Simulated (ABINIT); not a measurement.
# GaS (P6_3/mmc): G0W0 in ABINIT against the wavefunction cutoff in GW

How does the gap of GaS (P6_3/mmc) converge in the wavefunction cutoff in GW?

Main program and level: ABINIT 10.8.3; PBE and many-body steps on it, plane waves.

### 1. The structure

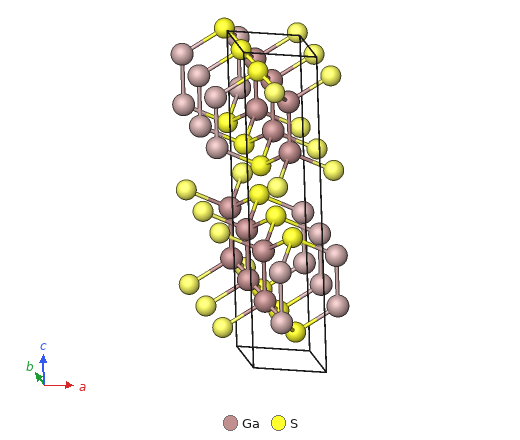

The starting structure, seen slightly off an axis (gallium pink, sulfur yellow). 1×3×1 cells are drawn. Some periodic images of atoms are drawn too.

The cell and positions come from the Crystallography Open Database and are kept as given unless a step says otherwise.

### 2. Screening, 3×3×1 mesh, 137 bands, screening to 106.1 eV

This step: ABINIT 10.8.3; RPA screening on PBE, plane waves, norm-conserving pseudopotentials.

The RPA dielectric matrix is built and inverted for each q.

run.abi

```
acell 3*1.0 Angstrom
rprim 
  3.585000000019 -0.000000000004 0.000000000000
  -1.792500000006 3.104701072586 0.000000000000
  0.000000000000 0.000000000000 15.500000000000
ntypat 2
znucl 31 16
natom 8
typat 1 1 1 1 2 2 2 2
xred 
  0.333333333333 0.666666666667 0.170000000000
  0.666666666667 0.333333333333 0.670000000000
  0.333333333333 0.666666666667 0.330000000000
  0.666666666667 0.333333333333 0.830000000000
  0.333333333333 0.666666666667 0.600000000000
  0.666666666667 0.333333333333 0.100000000000
  0.333333333333 0.666666666667 0.900000000000
  0.666666666667 0.333333333333 0.400000000000
pp_dirpath "pseudos"
pseudos "Ga.upf, S.upf"
ecut 36
ngkpt 3 3 1
nshiftk 1
shiftk 0 0 0
kptopt 1
chksymbreak 0
istwfk *1
occopt 1
irdwfk 1
optdriver 3
nband 137
ecuteps 3.9
inclvkb 2
awtr 1
symchi 1
ecutwfn 10.8
indata_prefix "in"
outdata_prefix "out"
tmpdata_prefix "tmp"
```

Launch:

```
$ OMP_NUM_THREADS=1 mpirun -n 8 abinit run.abi > log
```

Output:

```text
.Version 10.8.3 of ABINIT. v10.8.2 released Aug 2026.

 Symmetries : space group P6_3/m m c (#194); Bravais hP (primitive hexag.)
[... echo of the input left out ...]
== DATASET  1 ==================================================================
-   mpi_nproc: 8, omp_nthreads: 1 (-1 if OMP is not activated)

--- !DatasetInfo
iteration_state: {dtset: 1, }
dimensions: {natom: 8, nkpt: 3, mband: 137, nsppol: 1, nspinor: 1, nspden: 1, mpw: 2001, }
cutoff_energies: {ecut:  10.8, pawecutdg:  -1.0, }
electrons: {nelect:   7.60000000E+01, charge:   0.00000000E+00, occopt:   1.00000000E+00, tsmear:   1.00000000E-02, }

 SCREENING: Calculation of the susceptibility and dielectric matrices

 Based on a program developped by R.W. Godby, V. Olevano, G. Onida, and L. Reining.
 Incorporated in ABINIT by V. Olevano, G.-M. Rignanese, and M. Torrent.
.Using double precision arithmetic ; gwpc =  8

[... cell and pseudopotentials left out ...]
--------------------------------------------------------------------------------

 ==== K-mesh for the wavefunctions ====
 Number of points in the irreducible wedge :     3
[... list of points left out ...]
 Together with 24 symmetry operations and time-reversal symmetry
 yields     9 points in the full Brillouin Zone.

 ==== Q-mesh for the screening function ====
 Number of points in the irreducible wedge :     3
[... list of points left out ...]
 Together with 24 symmetry operations and time-reversal symmetry
 yields     9 points in the full Brillouin Zone.

 setmesh: FFT mesh size selected  =    15x   15x   72
          total number of points  =        16200

 vcoul_init : cutoff-mode = AUXILIARY_FUNCTION
 q-points for optical limit:   1
     1)      0.000010    0.000020    0.000030

- screening: taking advantage of time-reversal symmetry
- Maximum band index for partially occupied states nbvw = 38
- Remaining bands to be divided among processors   nbcw = 99
- Number of bands treated by each node ~12

 Number of electrons calculated from density =   70.4773; Expected =   76.0000
 average of density, n =  0.060536
 r_s =    1.5799
 omega_plasma =   23.7335 [eV]

 calculating chi0 at frequencies [eV] :
  1    0.000000E+00    0.000000E+00
  2    0.000000E+00    2.373349E+01

--------------------------------------------------------------------------------
  q-point number  1        q = ( 0.000000, 0.000000, 0.000000) [r.l.u.]
--------------------------------------------------------------------------------
[... chi0 elements left out ...]
 For q-point:  0.000010 0.000020 0.000030
  dielectric constant =   9.7626
  dielectric constant without local fields =  11.1781

  Average fulfillment of the sum rule on Im[epsilon] for q-point    1 :     57.98  [%]
[... wings left out ...]
  q-point number  2        q = ( 0.333333, 0.000000, 0.000000) [r.l.u.]
--------------------------------------------------------------------------------
[... chi0 elements left out ...]
  Average fulfillment of the sum rule on Im[epsilon] for q-point    2 :     46.93  [%]

 [... 1 further q-points ...]
```

The job ended after 13 s (8 MPI ranks of AMD EPYC 7R43, shared host; peak memory 1.1 GiB; 1.7 min of CPU time).

This step gave:

```yaml
eps_infinity_with_local_fields_on_this_mesh_along_the_program_s_q_direction: 9.763
the_same_without_local_fields: 11.18
plasma_frequency: 23.73 eV
plane_waves_in_the_screening_matrix: 393
```

Local fields lower ε∞ by 13 %. On a Γ-centred mesh this coarse the value itself is usually too large, while a short band sum pulls it down.

### 3. 10.8 Ha

This step: G0W0 on PBE, plane waves, norm-conserving pseudopotentials.

Changes to run.abi since step 2:

```diff
@@ -29,8 +29,15 @@
 irdwfk 1
-optdriver 3
+optdriver 4
 nband 137
+gwcalctyp 0
+ecutsigx 10.8
+symsigma 1
+nkptgw 1
+kptgw 
+  0.0000000000 0.0000000000 0.0000000000
+bdgw 
+  36 40
 ecuteps 3.9
-inclvkb 2
-awtr 1
-symchi 1
+irdscr 1
+ppmodel 1
 ecutwfn 10.8
```

Output:

```text
.Version 10.8.3 of ABINIT. v10.8.2 released Aug 2026.

 Symmetries : space group P6_3/m m c (#194); Bravais hP (primitive hexag.)
[... echo of the input left out ...]
== DATASET  1 ==================================================================
-   mpi_nproc: 8, omp_nthreads: 1 (-1 if OMP is not activated)

--- !DatasetInfo
iteration_state: {dtset: 1, }
dimensions: {natom: 8, nkpt: 3, mband: 137, nsppol: 1, nspinor: 1, nspden: 1, mpw: 2001, }
cutoff_energies: {ecut:  10.8, pawecutdg:  -1.0, }
electrons: {nelect:   7.60000000E+01, charge:   0.00000000E+00, occopt:   1.00000000E+00, tsmear:   1.00000000E-02, }

 SIGMA: Calculation of the GW corrections

 Based on a program developped by R.W. Godby, V. Olevano, G. Onida, and L. Reining.
 Incorporated in ABINIT by V. Olevano, G.-M. Rignanese, and M. Torrent.
.Using double precision arithmetic ; gwpc =  8

[... cell and pseudopotentials left out ...]
--------------------------------------------------------------------------------

 ==== K-mesh for the wavefunctions ====
 Number of points in the irreducible wedge :     3
[... list of points left out ...]
 Together with 24 symmetry operations and time-reversal symmetry
 yields     9 points in the full Brillouin Zone.

 ==== Q-mesh for screening function ====
 Number of points in the irreducible wedge :     3
[... list of points left out ...]
 Together with 24 symmetry operations and time-reversal symmetry
 yields     9 points in the full Brillouin Zone.

 vcoul_init : cutoff-mode = AUXILIARY_FUNCTION
 q-points for optical limit:   1
     1)      0.000010    0.000020    0.000030
 setmesh: FFT mesh size selected  =    18x   18x   90
          total number of points  =        29160

 Number of electrons calculated from density =   70.4773; Expected =   76.0000
 average of density, n =  0.060536
 r_s =    1.5799
 omega_plasma =   23.7335 [eV]

 === KS Band Gaps ===
  >>>> For spin  1
   Minimum direct gap =   1.6510 [eV], located at k-point      :   0.0000  0.0000  0.0000
   Fundamental gap    =   1.6510 [eV], Top of valence bands at :   0.0000  0.0000  0.0000
                                       Bottom of conduction at :   0.0000  0.0000  0.0000
 SIGMA fundamental parameters:
 PLASMON POLE MODEL  1
 number of plane-waves for SigmaX                 1939
 number of plane-waves for SigmaC and W            393
 number of plane-waves for wavefunctions          1939
 number of bands                                   137
 number of independent spin polarizations            1
 number of spinorial components                      1
 number of k-points in IBZ                           3
 number of q-points in IBZ                           3
 number of symmetry operations                      24
 number of k-points in BZ                            9
 number of q-points in BZ                            9
 number of frequencies for dSigma/dE                 9
 frequency step for dSigma/dE [eV]                0.25
 number of omega for Sigma on real axis              0
 max omega for Sigma on real axis  [eV]           0.00
 zcut for avoiding poles [eV]                     0.10

 EPSILON^-1 parameters (SCR file):
 dimension of the eps^-1 matrix on file            393
 dimension of the eps^-1 matrix used               393
 number of plane-waves for wavefunctions          1939
 number of bands                                   137
 number of q-points in IBZ                           3
 number of frequencies                               2
 number of real frequencies                          1
 number of imag frequencies                          1

 matrix elements of self-energy operator (all in [eV])

 Perturbative Calculation

--- !SelfEnergy_ee
iteration_state: {dtset: 1, }
kpoint     : [   0.000,    0.000,    0.000, ]
spin       : 1
KS_gap     :    1.651
QP_gap     :    2.683
Delta_QP_KS:    1.032
data: !SigmaeeData |
     Band     E0 <VxcDFT>   SigX SigC(E0)      Z dSigC/dE  Sig(E)    E-E0       E
       36   2.292 -13.683 -16.798   2.797   0.777  -0.287 -13.930  -0.247   2.045
       37   2.292 -13.683 -16.798   2.797   0.777  -0.287 -13.930  -0.247   2.045
       38   3.710 -12.988 -15.227   1.939   0.784  -0.276 -13.223  -0.235   3.474
       39   5.361 -12.521  -7.933  -3.589   0.797  -0.255 -11.725   0.796   6.157
       40   6.061 -12.830  -8.075  -3.647   0.792  -0.263 -11.953   0.878   6.939

== END DATASET(S) ==============================================================
================================================================================

 -outvars: echo values of variables after computation  --------
           etotal      0.0000000000E+00
            nband         137
             nkpt           3
          spgroup         194
 [... the other variables as echoed above ...]

 Calculation completed.
```

Run time: 7.8 s. Hardware: 8 MPI ranks; peak memory 0.91 GiB; 59 s of CPU time.

This step gave:

| Item | Value |
| --- | --- |
| G0W0 gap on the points computed | 2.683 eV |
| starting gap on the mesh | 1.651 eV |
| k of the valence top | 0, 0, 0 |
| k of the conduction bottom | 0, 0, 0 |
| Z at the valence top | 0.784 |
| Z at the conduction bottom | 0.797 |
| least direct G0W0 gap on the computed points | 2.683 eV |

### 4. Screening, 3×3×1 mesh, 137 bands, screening to 106.1 eV

This step: RPA screening on PBE, plane waves, norm-conserving pseudopotentials.

Changes to run.abi since step 3:

```diff
@@ -29,16 +29,9 @@
 irdwfk 1
-optdriver 4
+optdriver 3
 nband 137
-gwcalctyp 0
-ecutsigx 10.8
-symsigma 1
-nkptgw 1
-kptgw 
-  0.0000000000 0.0000000000 0.0000000000
-bdgw 
-  36 40
 ecuteps 3.9
-irdscr 1
-ppmodel 1
-ecutwfn 10.8
+inclvkb 2
+awtr 1
+symchi 1
+ecutwfn 18
 indata_prefix "in"
```

Output:

```text
.Version 10.8.3 of ABINIT. v10.8.2 released Aug 2026.

 Symmetries : space group P6_3/m m c (#194); Bravais hP (primitive hexag.)
[... echo of the input left out ...]
== DATASET  1 ==================================================================
-   mpi_nproc: 8, omp_nthreads: 1 (-1 if OMP is not activated)

--- !DatasetInfo
iteration_state: {dtset: 1, }
dimensions: {natom: 8, nkpt: 3, mband: 137, nsppol: 1, nspinor: 1, nspden: 1, mpw: 4303, }
cutoff_energies: {ecut:  18.0, pawecutdg:  -1.0, }
electrons: {nelect:   7.60000000E+01, charge:   0.00000000E+00, occopt:   1.00000000E+00, tsmear:   1.00000000E-02, }

 SCREENING: Calculation of the susceptibility and dielectric matrices

 Based on a program developped by R.W. Godby, V. Olevano, G. Onida, and L. Reining.
 Incorporated in ABINIT by V. Olevano, G.-M. Rignanese, and M. Torrent.
.Using double precision arithmetic ; gwpc =  8

[... cell and pseudopotentials left out ...]
--------------------------------------------------------------------------------

 ==== K-mesh for the wavefunctions ====
 Number of points in the irreducible wedge :     3
[... list of points left out ...]
 Together with 24 symmetry operations and time-reversal symmetry
 yields     9 points in the full Brillouin Zone.

 ==== Q-mesh for the screening function ====
 Number of points in the irreducible wedge :     3
[... list of points left out ...]
 Together with 24 symmetry operations and time-reversal symmetry
 yields     9 points in the full Brillouin Zone.

 setmesh: FFT mesh size selected  =    20x   20x   90
          total number of points  =        36000

 vcoul_init : cutoff-mode = AUXILIARY_FUNCTION
 q-points for optical limit:   1
     1)      0.000010    0.000020    0.000030

- screening: taking advantage of time-reversal symmetry
- Maximum band index for partially occupied states nbvw = 38
- Remaining bands to be divided among processors   nbcw = 99
- Number of bands treated by each node ~12

 Number of electrons calculated from density =   75.4055; Expected =   76.0000
 average of density, n =  0.064769
 r_s =    1.5447
 omega_plasma =   24.5493 [eV]

 calculating chi0 at frequencies [eV] :
  1    0.000000E+00    0.000000E+00
  2    0.000000E+00    2.454927E+01

--------------------------------------------------------------------------------
  q-point number  1        q = ( 0.000000, 0.000000, 0.000000) [r.l.u.]
--------------------------------------------------------------------------------
[... chi0 elements left out ...]
 For q-point:  0.000010 0.000020 0.000030
  dielectric constant =   9.7394
  dielectric constant without local fields =  11.1457

  Average fulfillment of the sum rule on Im[epsilon] for q-point    1 :     46.94  [%]
[... wings left out ...]
  q-point number  2        q = ( 0.333333, 0.000000, 0.000000) [r.l.u.]
--------------------------------------------------------------------------------
[... chi0 elements left out ...]
  Average fulfillment of the sum rule on Im[epsilon] for q-point    2 :     43.19  [%]

 [... 1 further q-points ...]
```

Elapsed: 21 s, on 8 MPI ranks; peak memory 1.7 GiB.

This step gave:

```yaml
eps_infinity_with_local_fields_on_this_mesh_along_the_program_s_q_direction: 9.739
the_same_without_local_fields: 11.15
plasma_frequency: 24.55 eV
plane_waves_in_the_screening_matrix: 393
```

### 5. 18 Ha

The self-energy is evaluated for the states that the input lists, and the levels follow from it, in one-shot runs by the linearised quasiparticle equation.

This step: G0W0 on PBE, plane waves, norm-conserving pseudopotentials.

Changes to run.abi since step 4:

```diff
@@ -29,8 +29,15 @@
 irdwfk 1
-optdriver 3
+optdriver 4
 nband 137
+gwcalctyp 0
+ecutsigx 18
+symsigma 1
+nkptgw 1
+kptgw 
+  0.0000000000 0.0000000000 0.0000000000
+bdgw 
+  36 40
 ecuteps 3.9
-inclvkb 2
-awtr 1
-symchi 1
+irdscr 1
+ppmodel 1
 ecutwfn 18
```

Output:

```text
.Version 10.8.3 of ABINIT. v10.8.2 released Aug 2026.

 Symmetries : space group P6_3/m m c (#194); Bravais hP (primitive hexag.)
[... echo of the input left out ...]
== DATASET  1 ==================================================================
-   mpi_nproc: 8, omp_nthreads: 1 (-1 if OMP is not activated)

--- !DatasetInfo
iteration_state: {dtset: 1, }
dimensions: {natom: 8, nkpt: 3, mband: 137, nsppol: 1, nspinor: 1, nspden: 1, mpw: 4303, }
cutoff_energies: {ecut:  18.0, pawecutdg:  -1.0, }
electrons: {nelect:   7.60000000E+01, charge:   0.00000000E+00, occopt:   1.00000000E+00, tsmear:   1.00000000E-02, }

 SIGMA: Calculation of the GW corrections

 Based on a program developped by R.W. Godby, V. Olevano, G. Onida, and L. Reining.
 Incorporated in ABINIT by V. Olevano, G.-M. Rignanese, and M. Torrent.
.Using double precision arithmetic ; gwpc =  8

[... cell and pseudopotentials left out ...]
--------------------------------------------------------------------------------

 ==== K-mesh for the wavefunctions ====
 Number of points in the irreducible wedge :     3
[... list of points left out ...]
 Together with 24 symmetry operations and time-reversal symmetry
 yields     9 points in the full Brillouin Zone.

 ==== Q-mesh for screening function ====
 Number of points in the irreducible wedge :     3
[... list of points left out ...]
 Together with 24 symmetry operations and time-reversal symmetry
 yields     9 points in the full Brillouin Zone.

 vcoul_init : cutoff-mode = AUXILIARY_FUNCTION
 q-points for optical limit:   1
     1)      0.000010    0.000020    0.000030
 setmesh: FFT mesh size selected  =    24x   24x  120
          total number of points  =        69120

 Number of electrons calculated from density =   75.4055; Expected =   76.0000
[...]
number of q-points in IBZ                           3
 number of symmetry operations                      24
 number of k-points in BZ                            9
 number of q-points in BZ                            9
 number of frequencies for dSigma/dE                 9
 frequency step for dSigma/dE [eV]                0.25
 number of omega for Sigma on real axis              0
 max omega for Sigma on real axis  [eV]           0.00
 zcut for avoiding poles [eV]                     0.10

 EPSILON^-1 parameters (SCR file):
 dimension of the eps^-1 matrix on file            393
 dimension of the eps^-1 matrix used               393
 number of plane-waves for wavefunctions          4303
 number of bands                                   137
 number of q-points in IBZ                           3
 number of frequencies                               2
 number of real frequencies                          1
 number of imag frequencies                          1

 matrix elements of self-energy operator (all in [eV])

 Perturbative Calculation

--- !SelfEnergy_ee
iteration_state: {dtset: 1, }
kpoint     : [   0.000,    0.000,    0.000, ]
spin       : 1
KS_gap     :    1.651
QP_gap     :    2.555
Delta_QP_KS:    0.904
data: !SigmaeeData |
     Band     E0 <VxcDFT>   SigX SigC(E0)      Z dSigC/dE  Sig(E)    E-E0       E
       36   2.292 -13.952 -17.084   2.818   0.776  -0.289 -14.196  -0.244   2.048
       37   2.292 -13.952 -17.084   2.818   0.776  -0.289 -14.196  -0.244   2.048
       38   3.710 -13.108 -15.394   1.946   0.783  -0.278 -13.375  -0.266   3.444
       39   5.361 -12.270  -7.866  -3.603   0.796  -0.256 -11.632   0.638   5.999
       40   6.061 -12.659  -8.052  -3.659   0.791  -0.265 -11.909   0.750   6.811

== END DATASET(S) ==============================================================
================================================================================

 -outvars: echo values of variables after computation  --------
           etotal      0.0000000000E+00
            nband         137
             nkpt           3
          spgroup         194
 [... the other variables as echoed above ...]

 Calculation completed.
```

Elapsed: 9.2 s, on 8 MPI ranks; peak memory 1.1 GiB.

Numbers from this step:

```yaml
g0w0_gap_on_the_points_computed: 2.555 eV
starting_gap_on_the_mesh: 1.651 eV
k_of_the_valence_top: 0, 0, 0
k_of_the_conduction_bottom: 0, 0, 0
z_at_the_valence_top: 0.783
z_at_the_conduction_bottom: 0.796
least_direct_g0w0_gap_on_the_computed_points: 2.555 eV
```

The gap on the mesh goes from 1.65 eV to 2.55 eV, a correction of +0.90 eV.

### 6. Screening, 3×3×1 mesh, 137 bands, screening to 106.1 eV

This step: RPA screening on PBE, plane waves, norm-conserving pseudopotentials.

Changes to run.abi since step 5:

```diff
@@ -29,16 +29,9 @@
 irdwfk 1
-optdriver 4
+optdriver 3
 nband 137
-gwcalctyp 0
-ecutsigx 18
-symsigma 1
-nkptgw 1
-kptgw 
-  0.0000000000 0.0000000000 0.0000000000
-bdgw 
-  36 40
 ecuteps 3.9
-irdscr 1
-ppmodel 1
-ecutwfn 18
+inclvkb 2
+awtr 1
+symchi 1
+ecutwfn 27
 indata_prefix "in"
```

Output:

```text
.Version 10.8.3 of ABINIT. v10.8.2 released Aug 2026.

 Symmetries : space group P6_3/m m c (#194); Bravais hP (primitive hexag.)
[... echo of the input left out ...]
== DATASET  1 ==================================================================
-   mpi_nproc: 8, omp_nthreads: 1 (-1 if OMP is not activated)

--- !DatasetInfo
iteration_state: {dtset: 1, }
dimensions: {natom: 8, nkpt: 3, mband: 137, nsppol: 1, nspinor: 1, nspden: 1, mpw: 7830, }
cutoff_energies: {ecut:  27.0, pawecutdg:  -1.0, }
[...]
--------------------------------------------------------------------------------
[... chi0 elements left out ...]
 For q-point:  0.000010 0.000020 0.000030
  dielectric constant =   9.6725
  dielectric constant without local fields =  11.0670

  Average fulfillment of the sum rule on Im[epsilon] for q-point    1 :     46.74  [%]
[... wings left out ...]
  q-point number  2        q = ( 0.333333, 0.000000, 0.000000) [r.l.u.]
--------------------------------------------------------------------------------
[... chi0 elements left out ...]
  Average fulfillment of the sum rule on Im[epsilon] for q-point    2 :     43.14  [%]

 [... 1 further q-points ...]
```

Run time: 29 s. Hardware: 8 MPI ranks; peak memory 2 GiB.

Numbers from this step:

```
ε∞ with local fields, on this mesh, along the program's q direction : 9.672
the same without local fields                                       : 11.07
plasma frequency                                                    : 24.64 eV
plane waves in the screening matrix                                 : 393
```

[end of part 1 of 2]

[Paths, hosts, dates, memory and timing lines, banners, echoed tables and standing remarks are left out of the program output.]

[Logs are printed without paths, hosts, clocks, repeated set-up lines and the standing remarks that a program may print on its own settings, such as how far it seeks lower states.]

[Runs of the session that timed out or met a known fault of the program may be left out.]

[Hosts, paths, dates, database ids (printed as entryN), source tags and the programs' standing remarks are cut or masked in the printed files.]

[G0W0 gaps are taken among the corrected bands and points alone; a level outside them can change the order at an edge.]

[Where the unnamed code stands beside ABINIT at settings called matched, ABINIT's density can come from a denser mesh and the files from another edition; pairs whose starting gaps differed by over 0.03 eV were left out, so agreement reads better than it is.]
